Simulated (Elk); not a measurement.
**Collinear magnetic orders of CrBr2 with Elk**

Aim: find out whether CrBr2 carries moments, and which collinear order costs least.

Calculated with Elk 11.2.3 (patched build); PBE with U = 3.50 eV on Cr d; all-electron APW+lo, Dirac cores, scalar-relativistic bands.

## Step 1: Set-up

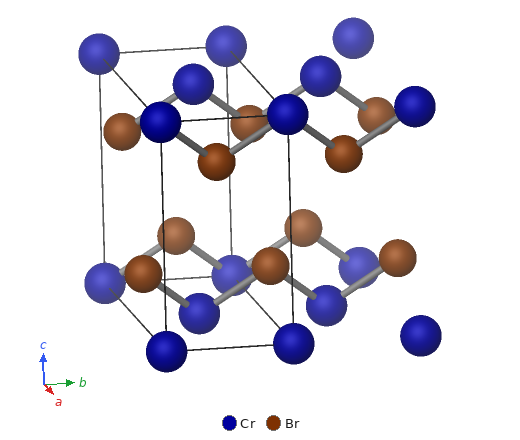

The starting structure, seen slightly off an axis (chromium blue, bromine brown). 1×2×1 cells are drawn. This picture shows the conventional cell, with its axes. Bonds to atoms that aren't drawn are left out. Some periodic images of atoms are drawn too.

The cell comes from a database of computed structures and need not be the stable phase.

## Step 2: Run 1 (ferro +)

The parallel start comes first: it fits the smallest cell, keeps the most symmetry and shows whether parallel moments form. A Hubbard term is added for the open shell, at a value in common use.

The last three numbers of an atom's line are a seed field in its sphere. It points against the wanted moment and shrinks by the factor reducebf each loop.

File elk.in:

```
tasks
  0

xctype
  20

rgkmax
  7.0

nempty
  8

swidth
  0.001837

reducebf
  0.6

epsengy
  1e-05

maxscl
  100

lmaxi
  3

spinpol
  .true.

sppath
  './'

avec
  7.07639883738 -3.46019246913 0.00000000000
  7.07639883738 3.46019246913 0.00000000000
  -1.37354176451 0.00000000000 12.21886707662

atoms
  2
  'Cr.in'
  1
  0.0000000000 0.0000000000 0.0000000000   0.000000 0.000000 -0.300000
  'Br.in'
  2
  0.6457740000 0.6457740000 0.2332280000   0.000000 0.000000 0.000000
  0.3542260000 0.3542260000 0.7667720000   0.000000 0.000000 0.000000

ngridk
  10 10 6

dft+u
  1 1
  1 2 0.128623 0.000000
```

On the command line:

```sh
OMP_NUM_THREADS=4 elk
```

Numbers of over 12 decimals in the logs are rounded to 6 here.

What it wrote:

```text
Warning(init1): few empty states an atom for a second variation :    8.000000000
 they are its basis, with spin, DFT+U, afieldc (12 by default), in Hartree-Fock and RDMFT; 30 and more for pressures
Warning(gndstate): forces or DFT+U at lmaxo under 8 : 6
  [figures from our tests cut]: type lmaxo 8 and lmaxapw 10

--- INFO.OUT ---
┌─────────────────────────┐
│ Elk code version 11.2.3 │
└─────────────────────────┘

All units are atomic (Hartree, Bohr, etc.)

┌─────────────────────────────────────────────────┐
│ Ground-state run starting from atomic densities │
└─────────────────────────────────────────────────┘

Lattice vectors :
   7.076398837      -3.460192469       0.000000000
   7.076398837       3.460192469       0.000000000
  -1.373541765       0.000000000       12.21886708

Reciprocal lattice vectors :
  0.4439535879     -0.9079242503      0.4990551012E-01
  0.4439535879      0.9079242503      0.4990551012E-01
  -0.000000000       0.000000000      0.5142199574

Unit cell volume      :    598.3750752
Brillouin zone volume :   0.4145396821

Muffin-tin inner radius fraction :   0.1000000000E-01

Nuclei treated as point charges

Species : 1 (Cr)
 parameters loaded from : Cr.in
 name : chromium
 nuclear charge    :   -24.00000000
 electronic charge :    24.00000000
 atomic mass :    94783.09202
 muffin-tin radius :    2.379756054
 number of radial points in muffin-tin :    993
 inner part over the whole radius :   0.9882574539E-02
 number on inner part of muffin-tin    :    699
 approximate nuclear radius :   0.6987106690E-04
 number of mesh points to nuclear radius :    328
 atomic positions (lattice), magnetic fields (Cartesian) :
  1 :   0.00000000  0.00000000  0.00000000    0.00000000  0.00000000 -0.30000000

Species : 2 (Br)
 parameters loaded from : Br.in
 name : bromine
 nuclear charge    :   -35.00000000
 electronic charge :    35.00000000
 atomic mass :    145656.0816
 muffin-tin radius :    2.379756054
 number of radial points in muffin-tin :    993
 inner part over the whole radius :   0.9958642376E-02
 number on inner part of muffin-tin    :    703
 approximate nuclear radius :   0.7858070945E-04
 number of mesh points to nuclear radius :    344
 atomic positions (lattice), magnetic fields (Cartesian) :
  1 :  -0.35422600 -0.35422600  0.23322800    0.00000000  0.00000000  0.00000000
  2 :   0.35422600  0.35422600 -0.23322800    0.00000000  0.00000000  0.00000000

Total number of atoms per unit cell :    3
Total muffin-tin volume :    169.3585728
 ratio of muffin-tin to unit cell volume :   0.2830307943

Spin treatment :
 spin-polarised
 global magnetic field (Cartesian) :    0.000000000       0.000000000       0.000000000
 collinear magnetisation in z-direction

Number of Bravais lattice symmetries :    4
Number of crystal symmetries         :    4
Crystal has inversion symmetry
Real symmetric eigensolver will be used

k-point grid :     10    10     6
k-point offset :    0.000000000       0.000000000       0.000000000
k-point set is reduced with full crystal symmetry group
Total number of k-points :      172

Muffin-tin radius times maximum |G+k| :    7.000000000
 using average radius
Maximum |G+k| for APW functions       :    2.941477967
Maximum (1/2)|G+k|²                   :    4.326146314
Maximum |G| for potential and density :    12.00000000
Constant for pseudocharge density :    7
 order of it for each species :   14  14
 order of it for pair densities of each species (exact exchange by exxq0 0: 14) :   10  10
Radial integration step length :    1

G-vector grid sizes :     32    32    48
Number of G-vectors :    17395

Maximum angular momentum used for
 APW functions            :    8
 outer part of muffin-tin :    6
 inner part of muffin-tin :    3

Total nuclear charge    :   -94.00000000
Total core charge       :    46.00000000
Total valence charge    :    48.00000000
Total excess charge     :    0.000000000
Total electronic charge :    94.00000000

Effective Wigner radius, rₛ :    1.149703034

Number of empty states         :     24
Total number of valence states :     98
Total number of core states    :     46

Third-order local-orbitals added for an l without core states : T
Total number of local-orbitals :     63

Exchange-correlation functional :     20     0     0
 Perdew-Burke-Ernzerhof, Phys. Rev. Lett. 77, 3865 (1996)
 gradient requirement :    1
 generalised gradient approximation (GGA)

DFT+U calculation
 fully localised limit (FLL)
 see Phys. Rev. B 52, R5467 (1995)
 species : 1 (Cr), l = 2, U =   0.12862300, J =   0.00000000

Smearing type :    3
 Fermi-Dirac
Smearing width :   0.1837000000E-02
Effective electronic temperature (K) :    580.0787206

Mixing type :    3
 Broyden mixing, J. Phys. A: Math. Gen. 17, L317 (1984)

Kohn-Sham potential initialised from atomic data

┌──────────────────────────────┐
│ Self-consistent loop started │
└──────────────────────────────┘

┌─────────────────┐
│ Loop number : 1 │
└─────────────────┘

Energies :
 Fermi                       :     0.67549069182131E-01
 sum of occupied eigenvalues :     -3657.0837955117
 electron kinetic            :      6405.1295072939
 core electron kinetic       :      5835.0427160862
 Coulomb                     :     -12436.686279475
 Coulomb potential           :     -9756.8669858522
 nuclear-nuclear             :     -673.55868989450
 electron-nuclear            :     -13782.043325784
 Hartree                     :      2018.9157362032
 Madelung                    :     -7558.2527865493
 xc potential                :     -305.20085743602
 xc effective B-field        :    -0.216347
 external B-field            :      0.000000
 exchange                    :     -228.61929607443
 correlation                 :     -4.478795
 DFT+U                       :     0.171625
 electron entropic           :    -0.58604626027394E-03
 total energy                :     -6264.4838243642
 (external B-field energy excluded from total)

Density of states at Fermi energy :    49.46620831
 (states/Hartree/unit cell)

Estimated indirect band gap :   0.2007732531E-03
 from k-point 29 to k-point 171
Estimated direct band gap   :   0.3249568160E-02
 at k-point 66

Charges :
 core                        :    46.00000000
 valence                     :    48.00000000
 interstitial                :    4.871599406
 muffin-tins (core leakage)
  species : 1 (Cr)
   atom 1                    :    22.01223755     ( -0.2229966309E-06)
  species : 2 (Br)
   atom 1                    :    33.55808152     (  0.2635938193E-04)
   atom 2                    :    33.55808152     (  0.2635938193E-04)
 total in muffin-tins        :    89.12840059
 total calculated charge     :    94.00013026
 total charge                :    94.00000000
 error                       :   0.1302569686E-03

Moments :
 interstitial                :   0.5466483020
 muffin-tins
  species : 1 (Cr)
   atom 1                    :    3.237788001
  species : 2 (Br)
   atom 1                    :   0.5432754673E-01
   atom 2                    :   0.5432754673E-01
 total in muffin-tins        :    3.346443095
 total moment                :    3.893091397

┌─────────────────┐
│ Loop number : 2 │
└─────────────────┘

Energies :
 Fermi                       :     0.61863206835267E-01
 sum of occupied eigenvalues :     -3657.1795917155
 electron kinetic            :      6401.0448437369
 core electron kinetic       :      5832.1028374502
 Coulomb                     :     -12437.401359961
 Coulomb potential           :     -9756.1130179523
 nuclear-nuclear             :     -673.55868989450
 electron-nuclear            :     -13784.239587807
 Hartree                     :      2020.3969177405
 Madelung                    :     -7559.3448509848
 xc potential                :     -301.91264491933
 xc effective B-field        :    -0.242498
 external B-field            :      0.000000
 exchange                    :     -228.72330559979
 correlation                 :     -4.476909
 DFT+U                       :     0.189281
 electron entropic           :    -0.16411258543976E-07
 total energy                :     -6269.3674495819
 (external B-field energy excluded from total)

Density of states at Fermi energy :   0.4016484143E-03
 (states/Hartree/unit cell)

Estimated indirect band gap :   0.3760693682E-01
 from k-point 172 to k-point 1
Estimated direct band gap   :   0.5264238873E-01
 at k-point 1

Charges :
 core                        :    46.00000000
 valence                     :    48.00000000
 interstitial                :    4.785719960
 muffin-tins (core leakage)
  species : 1 (Cr)
   atom 1                    :    22.06138438     ( -0.2229968690E-06)
  species : 2 (Br)
   atom 1                    :    33.57644783     (  0.2636437726E-04)
   atom 2                    :    33.57644783     (  0.2636437726E-04)
 total in muffin-tins        :    89.21428004
 total calculated charge     :    94.00014436
 total charge                :    94.00000000
 error                       :   0.1443648039E-03

Moments :
 interstitial                :   0.4875074337
 muffin-tins
  species : 1 (Cr)
   atom 1                    :    3.428605366
  species : 2 (Br)
   atom 1                    :   0.4172493324E-01
   atom 2                    :   0.4172493324E-01
 total in muffin-tins        :    3.512055232
 total moment                :    3.999562666

RMS change in Kohn-Sham potential (target) :    4.100473957     (  0.1000000000E-05)
Absolute change in total energy (target)   :    4.883625218     (  0.1000000000E-04)

[... loops 3 to 27 left out ...]

┌──────────────────┐
│ Loop number : 28 │
└──────────────────┘

Energies :
 Fermi                       :     0.92519447890751E-01
 sum of occupied eigenvalues :     -3648.7522954461
 electron kinetic            :      6408.1401180134
 core electron kinetic       :      5834.4089290902
 Coulomb                     :     -12439.067177848
 Coulomb potential           :     -9753.1980151531
 nuclear-nuclear             :     -673.55868989450
 electron-nuclear            :     -13790.375981517
 Hartree                     :      2024.8674935632
 Madelung                    :     -7562.4681702716
 xc potential                :     -303.41912453498
 xc effective B-field        :    -0.275275
 external B-field            :      0.000000
 exchange                    :     -229.00358630085
 correlation                 :     -4.478947
 DFT+U                       :     0.213634
 electron entropic           :    -0.96537865439085E-11
 total energy                :     -6264.1959593542
 (external B-field energy excluded from total)

Density of states at Fermi energy :   0.1280793117E-06
 (states/Hartree/unit cell)

Estimated indirect band gap :   0.7310172769E-01
 from k-point 142 to k-point 156
Estimated direct band gap   :   0.7821791410E-01
 at k-point 156

Charges :
 core                        :    46.00000000
 valence                     :    48.00000000
 interstitial                :    4.605827595
 muffin-tins (core leakage)
  species : 1 (Cr)
   atom 1                    :    22.43527912     ( -0.2229975919E-06)
  species : 2 (Br)
   atom 1                    :    33.47944664     (  0.2647064870E-04)
   atom 2                    :    33.47944664     (  0.2647064870E-04)
 total in muffin-tins        :    89.39417241
 total calculated charge     :    94.00035110
 total charge                :    94.00000000
 error                       :   0.3511027668E-03

Moments :
 interstitial                :   0.3572249672
 muffin-tins
  species : 1 (Cr)
   atom 1                    :    3.704273455
  species : 2 (Br)
   atom 1                    :  -0.3089832058E-01
   atom 2                    :  -0.3089832058E-01
 total in muffin-tins        :    3.642476814
 total moment                :    3.999701781

RMS change in Kohn-Sham potential (target) :   0.9568140898E-06 (  0.1000000000E-05)
Absolute change in total energy (target)   :   0.2332514669E-05 (  0.1000000000E-04)

Convergence targets achieved

┌──────────────────┐
│ Loop number : 29 │
└──────────────────┘

Energies :
 Fermi                       :     0.92519189563369E-01
 sum of occupied eigenvalues :     -3648.7522928665
 electron kinetic            :      6408.1401196027
 core electron kinetic       :      5834.4089303092
 Coulomb                     :     -12439.067180568
 Coulomb potential           :     -9753.1980127179
 nuclear-nuclear             :     -673.55868989450
 electron-nuclear            :     -13790.375989602
 Hartree                     :      2024.8674989286
 Madelung                    :     -7562.4681742088
 xc potential                :     -303.41912488037
 xc effective B-field        :    -0.275275
 external B-field            :      0.000000
 exchange                    :     -229.00358657004
 correlation                 :     -4.478947
 DFT+U                       :     0.213634
 electron entropic           :    -0.96544689919898E-11
 total energy                :     -6264.1959607187
 (external B-field energy excluded from total)

Density of states at Fermi energy :   0.1280883934E-06
 (states/Hartree/unit cell)

Estimated indirect band gap :   0.7310231405E-01
 from k-point 142 to k-point 156
Estimated direct band gap   :   0.7821832893E-01
 at k-point 156

Charges :
 core                        :    46.00000000
 valence                     :    48.00000000
 interstitial                :    4.605827600
 muffin-tins (core leakage)
  species : 1 (Cr)
   atom 1                    :    22.43527971     ( -0.2229970804E-06)
  species : 2 (Br)
   atom 1                    :    33.47944635     (  0.2647064749E-04)
   atom 2                    :    33.47944635     (  0.2647064749E-04)
 total in muffin-tins        :    89.39417240
 total calculated charge     :    94.00035111
 total charge                :    94.00000000
 error                       :   0.3511109961E-03

Moments :
 interstitial                :   0.3572242688
 muffin-tins
  species : 1 (Cr)
   atom 1                    :    3.704274386
  species : 2 (Br)
   atom 1                    :  -0.3089843331E-01
   atom 2                    :  -0.3089843331E-01
 total in muffin-tins        :    3.642477519
 total moment                :    3.999701788

┌──────────────────────────────┐
│ Self-consistent loop stopped │
└──────────────────────────────┘

Warning : forces or DFT+U at lmaxo under 8 : 6

Wrote STATE.OUT
```

Elapsed: 15 min, on 4 threads of Arm Neoverse V1, shared host; peak memory 0.44 GiB; 54 min of CPU time.

Spin moment in the muffin-tin sphere by atom:

```tsv
atom	spin moment in the muffin-tin sphere (μB)
Cr1	3.70
Br2	-0.03
Br3	-0.03
```

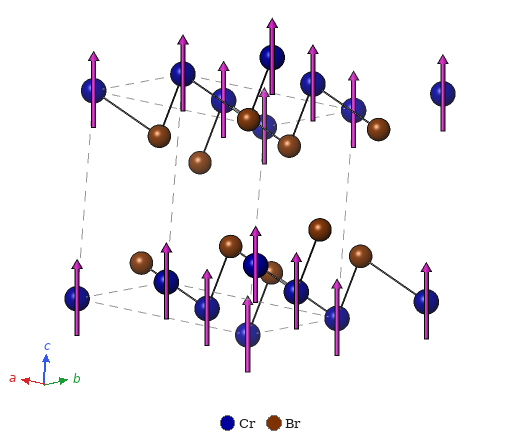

Spin moment in the muffin-tin sphere as arrows, the longest 3.70 μB. Up and down stand for the sign. Arrows give size and sign along the axis of quantisation, drawn up and down the page. Bonds to atoms that aren't drawn are left out. 1×2×1 conventional cells are drawn. Some periodic images of atoms are drawn too.

Read from the output:

```yaml
density_of_states_at_the_fermi_level: 4.71e-9 states/eV/cell
moment_between_the_spheres: 0.3572 μB
magnetization: 4.000 μB
final_state: ferromagnetic
```

After 29 cycles the largest moment stands at 3.70 μB.

(Part 1 of 2 ends here.)

[Logs and program files are shortened in this print: banners, set-up blocks, solver, clock and traceback lines can be left out without a mark of their own.]

[Logs are printed without paths, hosts, clocks, repeated set-up lines and the standing remarks that a program may print on its own settings, such as how far it seeks lower states.]

[Hosts, paths, dates, database ids (printed as entryN), source tags and the programs' standing remarks are cut or masked in the printed files.]

[Where a cell is said to come from a database of computed structures, the database is the Materials Project.]
